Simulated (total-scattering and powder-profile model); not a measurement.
# Pair distribution function of AlCr₂

AlCr₂ in the tetragonal space group I4/mmm; a = 2.931 Å and c = 8.626 Å (computed by DFT). Total scattering of X-rays by this structure would give the G(r) below, computed and cut at Q = 30 Å⁻¹.

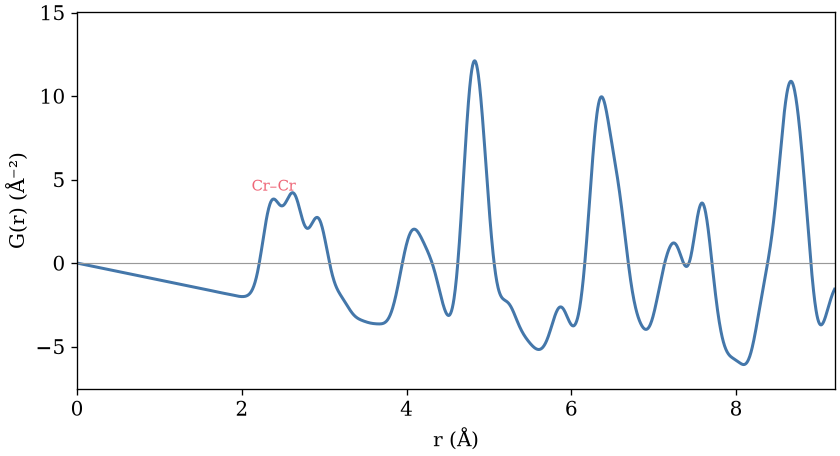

Cr–Cr pairs make the first peak, at 2.39 Å. In the structure Cr has four Cr neighbours at 2.36 Å. Al–Cr pairs at 2.61 to 2.72 Å lie under the same peak or beside it. Next come Al–Al pairs at 2.93 Å and Cr–Cr pairs at 2.93 Å. Below the first distance there are no pairs, so G(r) falls along −4πρ₀r, here with ρ₀ = 0.081 atoms/Å³. With X-rays a pair counts by the product of its electrons: Cr–Cr weighs 3.4 times as much as Al–Al.

| pair | distance (Å) | neighbours per first atom |
| --- | --- | --- |
| Cr–Cr | 2.36 | 4 |
| Al–Cr | 2.61 to 2.72 | 10 |
| Al–Al | 2.93 | 4 |
| Cr–Cr | 2.93 | 4 |
| Cr–Cr | 3.18 | 1 |
| Al–Cr | 4.00 | 8 |
| Al–Al | 4.14 | 4 |
